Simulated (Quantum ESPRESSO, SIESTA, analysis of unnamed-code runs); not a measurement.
# Levels of P_Si in SiC (F-43m), rung by rung (SIESTA and Quantum ESPRESSO), part 2 of 3

Question: at which Fermi levels does P_Si in SiC (F-43m) change its charge, and how much of the answer depends on the basis and the program? The model is a cell of 54 host atoms with 1 Si taken out and 1 P put in.

SIESTA and Quantum ESPRESSO ; SIESTA numerical-orbital DFT, PBEsol, DZP basis, PseudoDojo 0.4.1 potentials converted to PSML; charged supercells in a uniform background, point-charge correction with alignment at far sites.

So far. Step 2 (Band edges): The gap at this level is 1.23 eV.

## Step 3: Relaxing each charge state

Level of this step: SIESTA numerical-orbital DFT, PBEsol, DZP basis, PseudoDojo 0.4.1 potentials converted to PSML; relaxation of all atoms of a defect supercell (SIESTA).

Each state starts from the atoms near the defect displaced at random, so that no symmetry of the ideal site is imposed. An odd electron count needs spin polarisation, and the total moment is held fixed to keep the state apart from its neighbours in spin. Charge 0 is shown in full.

defect.fdf

```
SystemName                      Si26PC27
SystemLabel                     defect
NumberOfSpecies                 3
NumberOfAtoms                   54
%block ChemicalSpeciesLabel
  1   14 Si
  2    6 C
  3   15 P
%endblock ChemicalSpeciesLabel
LatticeConstant                 1.0 Ang
%block LatticeVectors
     0.000003000     6.564408000     6.564408000
     6.564408000     0.000003000     6.564408000
     6.564408000     6.564408000     0.000003000
%endblock LatticeVectors
AtomicCoordinatesFormat         Fractional
%block AtomicCoordinatesAndAtomicSpecies
     0.002373404     0.004517652    -0.001411156  1
     0.083332324     0.083332324     0.083332324  2
    -0.000809435    -0.005781783     0.335586622  1
     0.079818252     0.079888672     0.422335842  2
    -0.006237256     0.000079653     0.669500455  1
     0.084069787     0.087804294     0.743937055  2
     0.004103667     0.336834927    -0.003917491  1
     0.077193102     0.420561079     0.085601944  2
     0.000001066     0.333334400     0.333334400  1
     0.083332324     0.416665657     0.416665657  2
     0.000001066     0.333334400     0.666667733  1
     0.089603798     0.416220234     0.747956299  2
     0.005893125     0.666802949    -0.004612185  1
     0.088847033     0.746414921     0.084906191  2
     0.000001066     0.666667733     0.333334400  1
     0.087683173     0.753192268     0.412428649  2
     0.000139092     0.670943525     0.660589529  1
     0.082356297     0.748773318     0.745945353  2
     0.333334400     0.000001066     0.000001066  1
     0.416665657     0.083332324     0.083332324  2
     0.328854065     0.005502200     0.330932003  1
     0.422501697     0.080127173     0.413089344  2
     0.333307567    -0.006206589     0.669633221  1
     0.416665657     0.083332324     0.749998991  2
     0.330558571     0.336702427     0.004109055  1
     0.411528445     0.417991047     0.088600050  2
     0.333334400     0.333334400     0.333334400  1
     0.423024053     0.415982789     0.413115546  2
     0.337024259     0.330468364     0.662022170  1
     0.418431888     0.414877419     0.755094212  2
     0.333618418     0.666228962    -0.005294219  1
     0.416665657     0.749998991     0.083332324  2
     0.332024990     0.661125438     0.335732717  1
     0.419088983     0.751704267     0.410089537  2
     0.333723779     0.669630460     0.669653678  3
     0.419457307     0.752198622     0.751560936  2
     0.666667733     0.000001066     0.000001066  1
     0.749998991     0.083332324     0.083332324  2
     0.665856149     0.006438325     0.330303487  1
     0.749998991     0.083332324     0.416665657  2
     0.666667733     0.000001066     0.666667733  1
     0.749998991     0.083332324     0.749998991  2
     0.669596349     0.333078637     0.003450131  1
     0.749998991     0.416665657     0.083332324  2
     0.666358710     0.328981662     0.339414171  1
     0.748062951     0.423058452     0.415754239  2
     0.668063460     0.327317726     0.671121943  1
     0.753948496     0.410368103     0.751143408  2
     0.666667733     0.666667733     0.000001066  1
     0.749998991     0.749998991     0.083332324  2
     0.663350584     0.666879600     0.330296486  1
     0.756082977     0.747340913     0.412944283  2
     0.664521574     0.673144434     0.663481251  1
     0.749998991     0.749998991     0.749998991  2
%endblock AtomicCoordinatesAndAtomicSpecies
%block kgrid.MonkhorstPack
    2   0   0  0.50
    0   2   0  0.50
    0   0   2  0.50
%endblock kgrid.MonkhorstPack
XC.Functional                   GGA
XC.Authors                      PBEsol
PAO.BasisSize                   DZP
PAO.EnergyShift                 0.005 Ry
Mesh.Cutoff                     300 Ry
Spin                            polarized
%block DM.InitSpin
    18   0.200
    30   0.200
    34   0.200
    35   0.200
    36   0.200
%endblock DM.InitSpin
Spin.Fix                        true
Spin.Total                      1.0
OccupationFunction              FD
ElectronicTemperature           0.01 eV
MaxSCFIterations                150
SCF.MustConverge                true
SCF.Mixer.Method                Pulay
SCF.Mixer.Weight                0.1
SCF.Mixer.History               10
SCF.DM.Tolerance                3.0e-4
SCF.H.Tolerance                 3.0e-3 eV
WriteForces                     true
Charge.Mulliken                 end
SaveRho                         true
SaveElectrostaticPotential      true
Charge.Hirshfeld                end
Charge.Voronoi                  end
MD.TypeOfRun                    Broyden
MD.Steps                        90
MD.MaxForceTol                  0.04 eV/Ang
MD.MaxDispl                     0.15 Ang
WriteCoorStep                   true
AtomCoorFormatOut               Fractional
```

On the command line:

```bash
$ OMP_NUM_THREADS=1 siesta defect.fdf > defect.out
```

The program printed:

```text
Version         : 5.4.2

                           ***********************
                           *  WELCOME TO SIESTA  *
                           ***********************

[...]
reinit: Reading from file defect.fdf

reinit: -----------------------------------------------------------------------
reinit: System Name: Si26PC27
reinit: -----------------------------------------------------------------------
reinit: System Label: defect
reinit: -----------------------------------------------------------------------

[...]
initatom: Reading input for the pseudopotentials and atomic orbitals ----------
Species number:   1 Atomic number:   14 Label: Si
Species number:   2 Atomic number:    6 Label: C
Species number:   3 Atomic number:   15 Label: P

[... pseudopotential checks and orbital generation ...]

prinput: Basis input

PAO.BasisType split

%block ChemicalSpeciesLabel
    1   14 Si                      # Species index, atomic number, species label
    2    6 C                       # Species index, atomic number, species label
    3   15 P                       # Species index, atomic number, species label
%endblock ChemicalSpeciesLabel

%block PAO.Basis                 # Define Basis set
# WARNING: This information might be incomplete!
Si                    2                    # Species label, number of l-shells
 n=3   0   2                         # n, l, Nzeta
   5.819      3.988
   1.000      1.000
 n=3   1   2 P   1                   # n, l, Nzeta, Polarization, NzetaPol
   7.489      5.207
   1.000      1.000
C                     2                    # Species label, number of l-shells
 n=2   0   2                         # n, l, Nzeta
   4.859      3.157
   1.000      1.000
 n=2   1   2 P   1                   # n, l, Nzeta, Polarization, NzetaPol
   5.984      3.889
   1.000      1.000
P                     2                    # Species label, number of l-shells
 n=3   0   2                         # n, l, Nzeta
   5.233      3.525
   1.000      1.000
 n=3   1   2 P   1                   # n, l, Nzeta, Polarization, NzetaPol
[...]
%endblock PAO.Basis

prinput: ----------------------------------------------------------------------

coor:   Atomic-coordinates input format  =     Fractional

[...]
siesta: System type = bulk

initatomlists: Number of atoms, orbitals, and projectors:     54   702   702

[... echo of the settings ...]

siesta: k-grid: Number of k-points = 4
siesta: k-points from Monkhorst-Pack grid
siesta: k-cutoff (effective) =     9.283 Ang
siesta: k-point supercell and displacements
siesta: k-grid:     2     0     0      0.500
siesta: k-grid:     0     2     0      0.500
siesta: k-grid:     0     0     2      0.500

diag: Algorithm                                     = D&C
diag: Absolute tolerance                            =  0.100E-15
diag: Orthogonalization factor                      =  0.100E-05

superc: Internal auxiliary supercell:     3 x     3 x     3  =      27
superc: Number of atoms, orbitals, and projectors:   1458  18954  18954

                     ====================================
                        Begin Broyden opt. move =      0
                     ====================================

[...]
superc: Internal auxiliary supercell:     3 x     3 x     3  =      27
superc: Number of atoms, orbitals, and projectors:   1458  18954  18954

outcell: Unit cell vectors (Ang):
        0.000003    6.564408    6.564408
        6.564408    0.000003    6.564408
        6.564408    6.564408    0.000003

outcell: Cell vector modules (Ang)   :    9.283475    9.283475    9.283475
outcell: Cell angles (23,13,12) (deg):     60.0000     60.0000     60.0000
outcell: Cell volume (Ang**3)        :    565.7394
[...]
Initializing Density Matrix...

[...]
DM filled with atomic data (user-defined):

InitMesh: MESH = 80 x 80 x 80 = 512000
InitMesh: Mesh cutoff (required, used) =   300.000   307.859 Ry

[...]
iscf     Eharris(eV)        E_KS(eV)     FreeEng(eV)     dDmax     Ef_up Ef_dn(eV) dHmax(eV)
   scf:    1    -7276.993351    -7546.566743    -7546.567835  0.911908 -4.526533 -8.280425  8.235101
[...]
scf:    2    -7587.773645    -7568.108740    -7568.109144  0.033298 -4.559173 -7.865274  5.274781
[...]
scf:    3    -7610.188884    -7595.249620    -7595.249659  0.103501 -4.684326 -6.768230  2.210223
[...]
scf:    4    -7595.383355    -7596.054133    -7596.054618  0.029668 -4.566124 -6.553336  2.318282
[...]
scf:    5    -7596.323233    -7596.423288    -7596.423385  0.016609 -4.630995 -6.515916  0.787085
[...]
scf:    6    -7596.484653    -7596.466699    -7596.466825  0.006865 -4.617959 -6.496912  0.134272
[...]
scf:    7    -7596.482348    -7596.475538    -7596.475655  0.002531 -4.623359 -6.495725  0.065018
[...]
scf:    8    -7596.479743    -7596.477778    -7596.477887  0.001565 -4.628092 -6.485486  0.029014
[...]
scf:    9    -7596.478514    -7596.478177    -7596.478283  0.000802 -4.631160 -6.482325  0.014870
[...]
scf:   10    -7596.478277    -7596.478229    -7596.478334  0.000321 -4.632541 -6.482906  0.013951
[...]
spin moment: {S} , |S| = {        0.0        0.0    1.00000 }     1.00000

SCF Convergence by DM+H criterion
[...]
DM extrapolation coefficients:
1   1.00000
New DM after history re-use:

[...]
iscf     Eharris(eV)        E_KS(eV)     FreeEng(eV)     dDmax     Ef_up Ef_dn(eV) dHmax(eV)
   scf:    1    -7597.937309    -7597.927768    -7597.930798  0.001226 -4.525485 -6.561825  0.046908
[...]
scf:    2    -7597.923616    -7597.926670    -7597.929614  0.000902 -4.524386 -6.562125  0.112943
[...]
scf:    3    -7597.928300    -7597.928023    -7597.931022  0.000650 -4.525209 -6.561708  0.004660
[...]
scf:    4    -7597.928099    -7597.928062    -7597.931035  0.000077 -4.525240 -6.561831  0.001116
     spin moment: {S} , |S| = {        0.0        0.0    1.00000 }     1.00000

SCF Convergence by DM+H criterion
[...]
SCF cycle converged after 4 iterations

[...]
siesta: E_KS(eV) =            -7597.9281

siesta: Atomic forces (eV/Ang):
     1   -0.003433    0.007956   -0.011625
     2   -0.008300    0.007536   -0.014334
     3    0.008968    0.013768    0.006702
     4   -0.010810    0.014878    0.018501
     5   -0.004846    0.006850    0.013548
     6    0.012747    0.007477    0.001933
     7   -0.007020   -0.007823   -0.019138
     8   -0.021854   -0.000053   -0.004260
     9   -0.024813    0.006499    0.008147
    10   -0.003941   -0.005817   -0.001093
[...]
50   -0.006212   -0.001609   -0.002610
    51   -0.003725    0.008407    0.005947
    52    0.014424    0.011998   -0.001172
    53    0.017698    0.009733    0.003375
    54    0.029943   -0.002813   -0.003312
   Tot   -0.004421    0.001010    0.001083
   Max    0.029943
   Res    0.011013    sqrt( Sum f_i^2 / 3N )
   Max    0.029943    constrained

Stress tensor Voigt[x,y,z,yz,xz,xy] (kbar):       10.15       10.08       10.07        3.53        3.47        3.50
[...]
outcoor: Relaxed atomic coordinates (fractional):
    0.00025262    0.00066796   -0.00042934   1       1  Si
    0.08387937    0.08373398    0.08273591   2       2  C
   -0.00001916    0.00051984    0.33234689   1       3  Si
    0.08294734    0.08362401    0.41644560   2       4  C
    0.00042850    0.00224496    0.66530642   1       5  Si
    0.08369285    0.08357668    0.74967625   2       6  C
    0.00041150    0.33333294    0.00015035   1       7  Si
    0.08338729    0.41722116    0.08339549   2       8  C
   -0.00005030    0.33368707    0.33343995   1       9  Si
    0.08392557    0.41673453    0.41638650   2      10  C
    0.00080131    0.33346116    0.66614791   1      11  Si
    0.08411178    0.41654424    0.74993690   2      12  C
    0.00084654    0.66611788    0.00133786   1      13  Si
    0.08411359    0.75069906    0.08238744   2      14  C
    0.00089945    0.66650861    0.33233515   1      15  Si
    0.08407519    0.75028326    0.41548911   2      16  C
    0.00183475    0.66523780    0.66424946   1      17  Si
    0.09097578    0.74794937    0.74702556   2      18  C
    0.33332313    0.00022838   -0.00020033   1      19  Si
    0.41662867    0.08358766    0.08322300   2      20  C
[...]
0.33359227    0.66656974    0.66603164   3      35  P
[...]
0.66795369    0.33270492    0.33292362   1      45  Si
    0.74999800    0.41677775    0.41696152   2      46  C
    0.66888753    0.33398215    0.66587903   1      47  Si
    0.75087109    0.41654708    0.75026232   2      48  C
    0.66771837    0.66633418   -0.00059853   1      49  Si
    0.75015607    0.75060958    0.08272528   2      50  C
    0.66894985    0.66566816    0.33341442   1      51  Si
    0.75091006    0.75025029    0.41572632   2      52  C
    0.66969188    0.66520615    0.66448264   1      53  Si
    0.75091682    0.74999521    0.74944363   2      54  C

[...]
siesta: Final energy (eV):
siesta:  Band Struct. =   -2747.000844
siesta:       Kinetic =    4257.822857
siesta:       Hartree =     848.231693
[...]
siesta:         Exch. =   -2454.809333
siesta:         Corr. =    -306.509868
[...]
siesta:   Exch.-corr. =   -2761.319201
siesta:  Ion-electron =   -5703.968478
siesta:       Ion-ion =   -4238.694933
[...]
siesta:         Total =   -7597.928062
siesta:      Fermi_up =      -4.525240
siesta:      Fermi_dn =      -6.561831

siesta: Stress tensor (static) (eV/Ang**3):
siesta:     0.006334    0.002187    0.002167
siesta:     0.002187    0.006290    0.002206
siesta:     0.002167    0.002206    0.006284

siesta: Cell volume =        565.739362 Ang**3

siesta: Pressure (static):
siesta:                Solid            Molecule  Units
siesta:          -0.00006865         -0.00007030  Ry/Bohr**3
siesta:          -0.00630281         -0.00645444  eV/Ang**3
siesta:         -10.09821185        -10.34115751  kBar

[...]
mulliken: Qtot =      109.000

[...]
mulliken: Qtot =      108.000

Mulliken Atomic Populations:
Atom #   charge [q] valence [e]      Sz [e]  Species
     1    -0.115277    4.115277    0.028666  Si
     2     0.118152    3.881848    0.003157  C
     3    -0.115789    4.115789    0.028282  Si
     4     0.116459    3.883541    0.004047  C
     5    -0.104721    4.104721    0.036051  Si
     6     0.116820    3.883180    0.003482  C
     7    -0.115906    4.115906    0.028258  Si
     8     0.116612    3.883388    0.004070  C
     9    -0.123684    4.123684    0.031183  Si
    10     0.121187    3.878813    0.004611  C
    11    -0.122849    4.122849    0.030229  Si
    12     0.116314    3.883686    0.003720  C
    13    -0.104913    4.104913    0.035999  Si
    14     0.116738    3.883262    0.003459  C
    15    -0.122975    4.122975    0.030140  Si
    16     0.116281    3.883719    0.003631  C
    17    -0.104460    4.104460    0.033567  Si
    18     0.079382    3.920618    0.007424  C
    19    -0.124771    4.124771    0.029025  Si
    20     0.114662    3.885338    0.004422  C
[...]
35    -0.050671    5.050671    0.055133  P
[...]
45    -0.115939    4.115939    0.028307  Si
    46     0.116566    3.883434    0.004088  C
    47    -0.105504    4.105504    0.036006  Si
    48     0.116897    3.883103    0.003468  C
    49    -0.125061    4.125061    0.028955  Si
    50     0.114609    3.885391    0.004394  C
    51    -0.105289    4.105289    0.035954  Si
    52     0.116845    3.883155    0.003476  C
    53    -0.104882    4.104882    0.033521  Si
    54     0.114123    3.885877    0.004183  C
 Total    -0.000000                1.000000

[...]
Job completed
```

The steps and moves of this run count from the displaced start.

Step by step:

| step | energy less that of the first step (eV) | largest force (eV/Å) |
| --- | --- | --- |
| 0 | 0.0000 | 2.5322 |
| 1 | -1.1882 | 1.1678 |
| 2 | -1.3753 | 0.5332 |
| 3 | -1.4238 | 0.1553 |
| 4 | -1.4373 | 0.0910 |
| 5 | -1.4450 | 0.0535 |
| 6 | -1.4498 | 0.0333 |

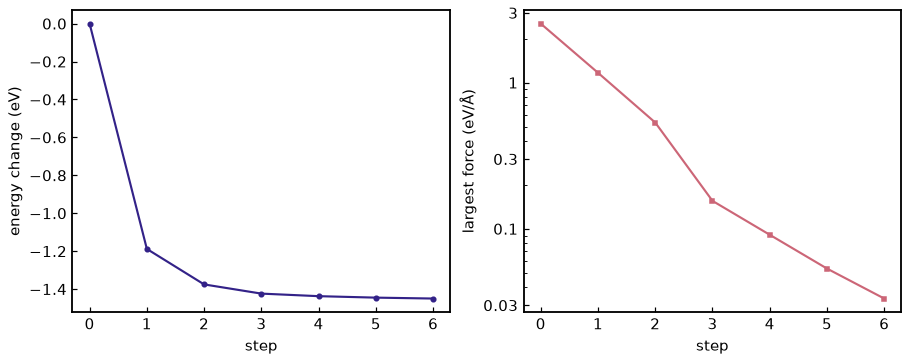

Energy and largest force along the relaxation.

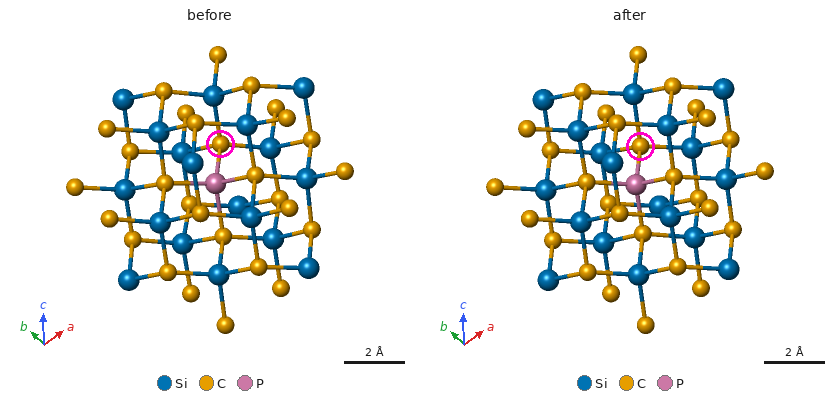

Before and after: the atoms that start within 5 Å of the centre. C36, which moves most, is ringed if it is among them.

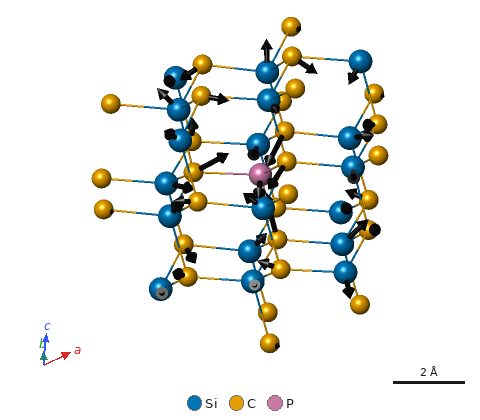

Displacements in the relaxation near the centre, exaggerated; the longest in the cell stands for 0.11 Å.

The atoms that moved most (Å):

| atom | dx | dy | dz | length |
| --- | --- | --- | --- | --- |
| C36 | -0.063 | -0.061 | -0.061 | 0.106 |
| C34 | 0.061 | 0.058 | -0.055 | 0.101 |
| C18 | 0.002 | 0.064 | 0.051 | 0.082 |
| C30 | 0.013 | -0.071 | 0.035 | 0.081 |
| Si51 | 0.013 | 0.057 | 0.029 | 0.065 |
| Si23 | 0.022 | -0.037 | 0.048 | 0.065 |
| Si53 | -0.046 | 0.041 | -0.018 | 0.064 |
| Si5 | -0.013 | 0.016 | 0.058 | 0.062 |

Neighbours of P35 at the end:

| atom | distance (Å) |
| --- | --- |
| C18 | 1.839 |
| C30 | 1.839 |
| C34 | 1.839 |
| C36 | 1.842 |
| Si17 | 3.094 |
| Si29 | 3.096 |
| Si33 | 3.099 |
| Si21 | 3.099 |
| Si47 | 3.100 |
| Si51 | 3.101 |
| Si13 | 3.101 |
| Si23 | 3.103 |
| Si25 | 3.103 |
| Si31 | 3.105 |
| Si5 | 3.105 |
| Si53 | 3.107 |

Energies on the run's own zero. States near gap, by row:

| spin | k | band | energy (eV) | filled by count |
| --- | --- | --- | --- | --- |
| up | 0 | 105 | -7.369 | 1 |
| up | 0 | 106 | -7.368 | 1 |
| up | 0 | 107 | -6.856 | 1 |
| up | 0 | 108 | -6.855 | 1 |
| up | 0 | 109 | -4.538 | 1 |
| up | 0 | 110 | -4.504 | 0 |
| up | 0 | 111 | -4.503 | 0 |
| up | 0 | 112 | -3.903 | 0 |
| up | 0 | 113 | -3.757 | 0 |
| up | 1 | 105 | -7.513 | 1 |
| up | 1 | 106 | -7.426 | 1 |
| up | 1 | 107 | -7.185 | 1 |
| up | 1 | 108 | -6.975 | 1 |
| up | 1 | 109 | -5.109 | 1 |
| up | 1 | 110 | -3.902 | 0 |
| up | 1 | 111 | -3.875 | 0 |
| up | 1 | 112 | -3.373 | 0 |
| up | 1 | 113 | -3.318 | 0 |
| down | 0 | 104 | -7.455 | 1 |
| down | 0 | 105 | -7.36 | 1 |
| down | 0 | 106 | -7.359 | 1 |
| down | 0 | 107 | -6.847 | 1 |
| down | 0 | 108 | -6.846 | 1 |
| down | 0 | 109 | -4.442 | 0 |
| down | 0 | 110 | -4.421 | 0 |
| down | 0 | 111 | -4.42 | 0 |
| down | 0 | 112 | -3.822 | 0 |
| down | 1 | 104 | -7.53 | 1 |
| down | 1 | 105 | -7.503 | 1 |
| down | 1 | 106 | -7.416 | 1 |
| down | 1 | 107 | -7.173 | 1 |
| down | 1 | 108 | -6.967 | 1 |
| down | 1 | 109 | -5.019 | 0 |
| down | 1 | 110 | -3.823 | 0 |
| down | 1 | 111 | -3.803 | 0 |
| down | 1 | 112 | -3.297 | 0 |

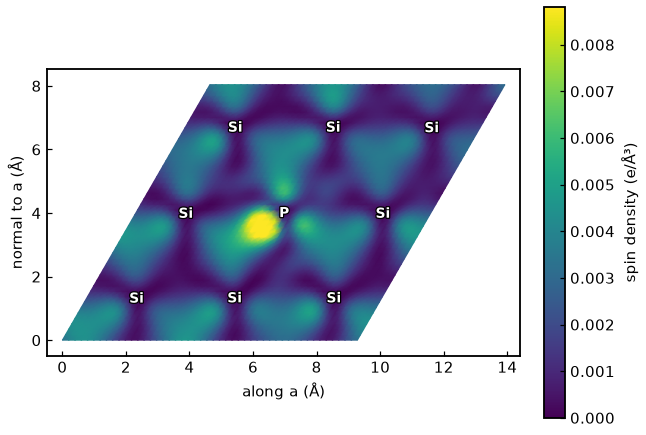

Spin density in the ac plane at fractional y = 0.667, through the centre, with atoms of Si and P within 0.45 Å of it.

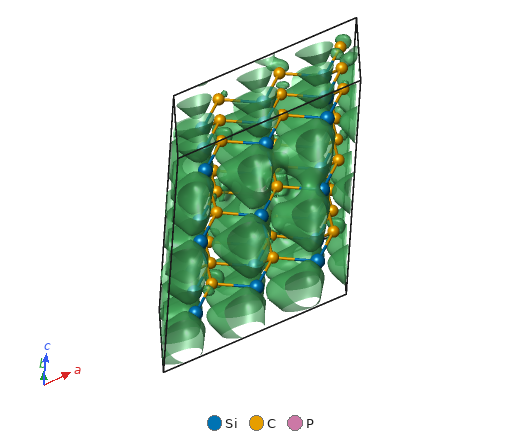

Surface of spin density = 0.002 e/Å³, which holds about 70 % of the integral of its size.

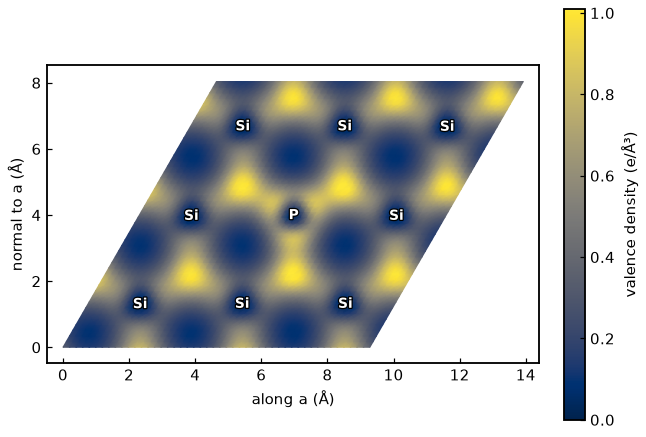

Valence density in the ac plane at fractional y = 0.667, through the centre, with atoms of Si and P within 0.45 Å of it. It is the smooth field of the valence electrons, not physical close to the nuclei.

The states that were run, at 2×2×2 shifted by half a step, on 1 MPI rank of Arm Neoverse V1, shared host:

| charge | moment (μB) | outcome | structures computed | largest displacement of a host atom from its site (Å) | lowest empty less highest filled level (eV) |
| --- | --- | --- | --- | --- | --- |
| +1 | 0 | converged | 7 | 0.06 | 1.79 |
| 0 | 1 | converged | 7 | 0.06 | -0.48 |

At charge 0 filled and empty levels, counted over both spins and all k-points, touch or overlap: the last carrier shares a level or a band, or the held moment keeps an electron of one spin above an empty level of the other.

Against the host's sites the lattice moves most at charge 0 (0.06 Å); the smallest move among the states is 0.06 Å.

(Part 2 of 3 ends here.)

[Logs are printed without paths, hosts, clocks, repeated set-up lines and the standing remarks that a program may print on its own settings, such as how far it seeks lower states.]

[Hosts, paths, dates, database ids (printed as entryN), source tags and the programs' standing remarks are cut or masked in the printed files.]

[For some hosts the program warned that the k-mesh of the response run may be too coarse for force constants and the static dielectric constant; such warnings are not shown here.]

[Charge tables in the logs are Mulliken or Hirshfeld populations, whose sizes and signs can differ; where basis functions stand at a vacancy, SIESTA counts their charge against the missing atom's valence.]

[In relaxation paths of CP2K, step 0 can be the structure after the first move, since the trajectory file begins there, and the last row can be the final structure solved once more.]

[This study's Quantum ESPRESSO runs used version 7.5.]
